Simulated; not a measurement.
# H_O in Li₂O: formation energy and charge states

H on an O site (H_O) in Li₂O (Fm3̄m), in a supercell of 81 atoms. The total energies were computed with HSE06. Formation energies are given with chemical potentials of the pure elements. For O that is the O-rich limit. Other conditions shift all charge states alike, by an amount that depends on the compounds of H too. Each straight piece belongs to one charge state, whose charge is the slope; dots mark the transition levels.

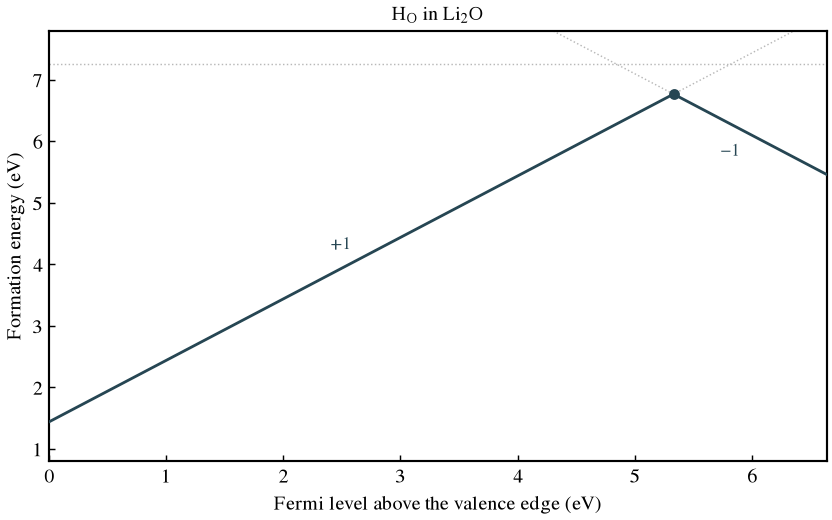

**Where is the level ε(+1/−1)?** 5.33 eV above the valence edge, which is 1.31 eV below the conduction edge.

**Does it act as a donor or an acceptor when the Fermi level is in the middle of the gap?** As a donor: it is positively charged.

Charge states from +2 to −1 were run. In charge state +2 carriers would sit in a band of the host, so it is left out. Charged states carry corrections for the periodic images and the potential's zero, of up to 0.32 eV. The gap is 6.64 eV in HSE06; for gaps this wide it too falls short as a rule. H is taken from the pure element. If one of its compounds is more stable under these conditions, the defect costs more, by the same amount in every charge state.

Measured cost of this study's runs, whether or not they are used above, all on 4 threads of Arm Neoverse V1, shared host:

| run | level | formula | atoms | charge | k-mesh | cutoff | runs | wall time |
| --- | --- | --- | --- | --- | --- | --- | --- | --- |
| relaxation of atoms, from a saved state | HSE06 | Li54HO26 | 81 | -1 | 1×1×1 | 420 eV | 1 | 1.7 min |
| relaxation of atoms, from a saved state | HSE06, spin-polarised | Li54HO26 | 81 | 0 | 1×1×1 | 420 eV | 1 | 22 min |
| relaxation of atoms, from a saved state | HSE06 | Li54HO26 | 81 | +1 | 1×1×1 | 420 eV | 1 | 1.7 min |
| relaxation of atoms, from a saved state | HSE06, spin-polarised | Li54HO26 | 81 | +2 | 1×1×1 | 420 eV | 1 | 6.3 min |
| SCF, from a saved state | HSE06 | Li54HO26 | 81 | -1 | 1×1×1 | 420 eV | 2 | 47 s to 2.6 min each |
| SCF and fields at the nuclei, from a saved state | HSE06, spin-polarised | Li54HO26 | 81 | 0 | 1×1×1 | 420 eV | 1 | 2 min |
| SCF, from a saved state | HSE06 | Li54HO26 | 81 | +1 | 1×1×1 | 420 eV | 2 | 46 s to 2.4 min each |
| SCF and fields at the nuclei, from a saved state | HSE06, spin-polarised | Li54HO26 | 81 | +2 | 1×1×1 | 420 eV | 1 | 2.5 min |
| SCF and bands | HSE06 | Li2O | 3 | 0 | 3×3×3 | 420 eV | 2 | 20 s to 4.8 min each |
| SCF, from a saved state | HSE06, spin-polarised | Li54HO26 | 81 | 0 | 1×1×1 | 420 eV | 1 | 6.1 min |
| SCF, from a saved state | HSE06, spin-polarised | Li54HO26 | 81 | +2 | 1×1×1 | 420 eV | 1 | 12 min |
| place-levels (post-processing) | HSE06 | Li54HO26 | 81 | 0 | – | – | 1 | 0.25 s |

Each time is that of one step. Some steps read the files of earlier runs, which need not all be listed here.
